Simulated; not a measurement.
# AlIr (Pm-3m): phonons up a ladder of methods, part 3 of 3

Which level is worth its cost for the vibrations of AlIr (Pm-3m)?

DFT PBEsol, scalar-relativistic, plane waves, PAW (the session's first sound run).

So far. Step 8 (Phonons at this level, cutoff 925.187 eV, task phonons …): The highest optical mode at the zone centre (no LO-TO term) is 240.3 cm⁻¹, -52.1 cm⁻¹ against the base run, at a volume +6.5 % from the base. Acoustic zeros apart, the lowest mode solved is real, 84.6 cm⁻¹. Step 9 (Relaxation at the next level, cutoff 500 eV, level …): The volume is 13.31 Å³/atom, -0.3 % against the base level.

## (10) Phonons at this level, cutoff 500 eV, task phonons by finite displacements

Level of this step: DFT r2SCAN+rVV10, scalar-relativistic, plane waves, PAW.

Phonons at this level's own cell. They come from finite displacements.

File input.yaml:

```yaml
crystal:
  lattice:
    - [2.9859058721, 0.0, 0.0]
    - [0.0, 2.9859058721, 0.0]
    - [0.0, 0.0, 2.9859058721]
  atoms:
    - { symbol: Al, position: [0.0, 0.0, 0.0] }
    - { symbol: Ir, position: [0.5, 0.5, 0.5] }
kpoints:
  mp_grid: { grid: [16, 16, 16] }
hamiltonian:
  xc: r2scan
  dispersion: rvv10
scf:
  occupations: { method: methfessel_paxton, width: 0.2 }
output:
  eigenvalues: true
phonons:
  method: fd
  qmesh: [2, 2, 2]
  temperatures: { t_max: 1000, t_step: 50 }
  qpath:
    path:
      - [[0.0, 0.0, 0.0], [0.0, 0.5, 0.0], [0.5, 0.5, 0.0], [0.0, 0.0, 0.0], [0.5, 0.5, 0.5], [0.0, 0.5, 0.0]]
      - [[0.5, 0.5, 0.5], [0.5, 0.5, 0.0]]
    npoints: 10
```

Launch:

```bash
$ dft run input.yaml --threads 4 --pin off --max-ram 7168MiB --backend cpu --events-out ev --progress --plain --runs-dir out
```

Numbers of over 12 decimals in the logs are rounded to 6 here.

The log of the run:

```text
[...]
Crystal: 4 atoms, lattice volume = 53.242 Å³
Basis set: ecut = 500 eV, 1373 PW (Γ), exchange–correlation on 125×125×250 points (125 copies of the dense FFT grid, shifted against one another)
Bands: 25, of which v1, the nominal top of the filled ones, is band 20 counted from 1 (19 counted from 0)
Symmetry: 32 space group operations
k-points: 225 of 2048
[...]
rVV10 density: all electrons in the spheres
[...]
symmetry images taken by strict's conditions (phonons.symmetry_images: auto; settled by no image being taken that strict refuses)
[...]
q = [0.0000, 0.0000, 0.0000] (star 1, supercell 1; hermiticity 0.00e0, symmetrization 2.10e-7): -0.00 -0.00 0.00 299.97 299.97 299.97
[...]
joined force constants: q→R imaginary residual 1.61e-17
[...]
[key lines of the parts left out:]
SCF converged after 2 iterations
Free energy (F): -24975.773651 eV
Fermi energy:    19.158442 eV
```

It took 2.8 min on 4 threads of Arm Neoverse V2, shared host; peak memory 1.4 GiB; 11 min of CPU time.

Patterns of degenerate modes are one choice out of their space. The modes at Γ (shares of kinetic energy by element, %):

```csv
mode,frequency (cm⁻¹),symmetry,Al %,Ir %
1,0.0,acoustic,12,88
2,0.0,acoustic,12,88
3,0.0,acoustic,12,88
4,300.0,T1u,88,12
5,300.0,T1u,88,12
6,300.0,T1u,88,12
```

The highest optical mode at the zone centre (no LO-TO term) is 300.0 cm⁻¹, +7.6 cm⁻¹ against the base run, at a volume -0.3 % from the base. Acoustic zeros apart, the lowest mode solved is real, 115 cm⁻¹.

## (11) Side by side

Times are for 4 threads of Arm Neoverse V2, shared host. The runs compared:

| no. | level | highest optical mode at the zone centre (no LO-TO term) (cm⁻¹) | volume per atom (Å³) | time | memory (GiB) |
| --- | --- | --- | --- | --- | --- |
| 1 | PBEsol, PAW | 292.4 | 13.35 | 40 s | 0.94 |
| 2 | LDA, PAW | 294.9 | 13.08 | 39 s | 0.92 |
| 3 | BLYP, NC | 240.3 | 14.21 | 1.9 min | 2.0 |
| 4 | r2SCAN+rVV10, PAW | 300.0 | 13.31 | 2.8 min | 1.4 |

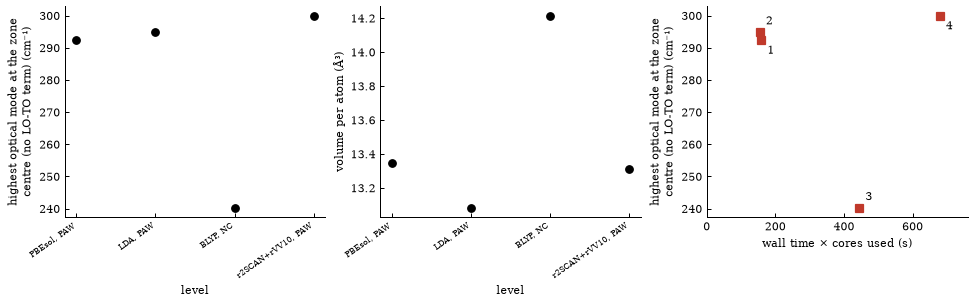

The series as plots; the last panel sets the first result against cost, with the runs numbered as in the table.

The runs together. Phonon density of states against wavenumber; read off at these points; values in 1/cm⁻¹/cell:

```
wavenumber (cm⁻¹)  PBEsol, PAW  LDA, PAW  BLYP, NC  r2SCAN+rVV10, PAW
             50.0      0.00162   0.00155   0.00321             0.0014
            100.0       0.0153    0.0144    0.0348             0.0118
            122.5       0.0471    0.0456    0.0449             0.0395
            132.5       0.0386    0.0362    0.0896             0.0383
            150.0       0.0691    0.0651   0.00788             0.0476
            157.5       0.0337    0.0471   0.00332             0.0816
            200.0            0         0         0                  0
            250.0            0         0    0.0432                  0
            300.0       0.0496    0.0475    0.0431             0.0303
            307.5       0.0320    0.0353    0.0274             0.0529
            342.5       0.0436    0.0336   0.00675             0.0324
            350.0       0.0338    0.0414   0.00547             0.0444
            400.0      0.00553   0.00615         -            0.00679
```

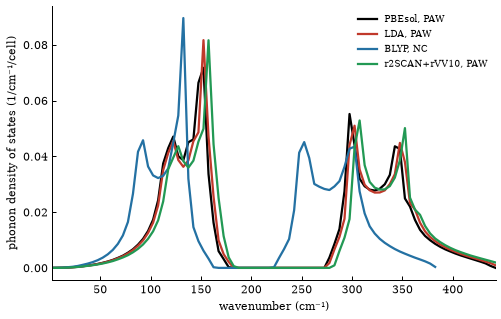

Phonon density of states against wavenumber.

The runs together, line C_V. C_V against temperature; values in J/mol-atom/K:

| temperature (K) | PBEsol, PAW | LDA, PAW | BLYP, NC | r2SCAN+rVV10, PAW |
| --- | --- | --- | --- | --- |
| 0 | 0 | 0 | 0 | 0 |
| 50 | 4.62 | 4.50 | 6.13 | 4.25 |
| 100 | 11.9 | 11.7 | 13.8 | 11.5 |
| 150 | 16.7 | 16.5 | 18.3 | 16.3 |
| 200 | 19.5 | 19.4 | 20.7 | 19.2 |
| 250 | 21.2 | 21.1 | 22.1 | 21.0 |
| 300 | 22.2 | 22.1 | 22.9 | 22.1 |
| 350 | 22.9 | 22.8 | 23.4 | 22.8 |
| 400 | 23.3 | 23.3 | 23.7 | 23.2 |
| 450 | 23.6 | 23.6 | 24.0 | 23.6 |
| 500 | 23.9 | 23.9 | 24.2 | 23.8 |
| 550 | 24.1 | 24.0 | 24.3 | 24.0 |
| 600 | 24.2 | 24.2 | 24.4 | 24.2 |
| 650 | 24.3 | 24.3 | 24.5 | 24.3 |
| 700 | 24.4 | 24.4 | 24.5 | 24.4 |
| 750 | 24.5 | 24.4 | 24.6 | 24.4 |
| 800 | 24.5 | 24.5 | 24.6 | 24.5 |
| 850 | 24.6 | 24.6 | 24.7 | 24.5 |
| 900 | 24.6 | 24.6 | 24.7 | 24.6 |
| 950 | 24.6 | 24.6 | 24.7 | 24.6 |
| 1000 | 24.7 | 24.7 | 24.7 | 24.7 |

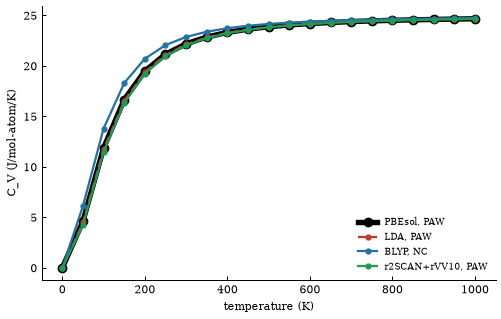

C_V, plotted against temperature.

## (12) The ladder

All rungs together, with their cost.

Cost is the CPU time of the rung's last relaxation and its phonon run, which differ in method or in what they compute, so the costs are not like for like. Ladder, by row:

| level | volume (Å³/atom) | gap on mesh (eV) | highest optical mode at Γ (cm⁻¹) | lowest solved mode, acoustic zeros apart (cm⁻¹) | highest frequency (cm⁻¹) | zero-point energy (eV/cell) | mean ε∞ | core-minutes |
| --- | --- | --- | --- | --- | --- | --- | --- | --- |
| PBEsol, PAW | 13.35 | 0 | 292.4 | 110.9 | 440.3 | – | – | 2.6 |
| LDA, PAW | 13.08 | 0 | 294.9 | 111.6 | 446.3 | – | – | 2.6 |
| BLYP, NC | 14.21 | 0 | 240.3 | 84.6 | 383.6 | – | – | 8.3 |
| r2SCAN+rVV10, PAW | 13.31 | 0 | 300 | 115.4 | 454.4 | – | – | 11.6 |

## (13) What came out

```yaml
highest_optical_mode_at_the_zone_centre_no_lo_to_term_pbesol_paw: 292 cm⁻¹
highest_optical_mode_at_the_zone_centre_no_lo_to_term_lda_paw: 295 cm⁻¹
highest_optical_mode_at_the_zone_centre_no_lo_to_term_blyp_nc: 240 cm⁻¹
highest_optical_mode_at_the_zone_centre_no_lo_to_term_r2scan_rvv10_paw: 300 cm⁻¹
```

What this shows: Across the rungs the highest optical mode at the zone centre (no LO-TO term) spans 240 cm⁻¹ (BLYP, NC) to 300 cm⁻¹ (r2SCAN+rVV10, PAW), a spread of 20.4 % of the base value, while the cell spans 13.08 (LDA, PAW) to 14.21 Å³/atom (BLYP, NC). The phonon runs cost from 2.4 min (LDA, PAW) to 11 min (r2SCAN+rVV10, PAW) of CPU time. The rungs differ in method, mesh or in what they compute (field response, Raman tensors), so these times are not like for like. With no gap, or one that is small against the smearing, the frequencies hang on the k mesh and the smearing, most of all near Kohn anomalies. Spin-orbit coupling is left out, which can matter for the heavy elements here. A phonon run warned that its eigensolver left some bands unconverged in a pass. These are harmonic frequencies at zero temperature: anharmonic shifts, linewidths and thermal expansion are left out.

[Logs are printed without paths, hosts, clocks, repeated set-up lines and the standing remarks that a program may print on its own settings, such as how far it seeks lower states.]

[Hosts, paths, dates, database ids (printed as entryN), source tags and the programs' standing remarks are cut or masked in the printed files.]
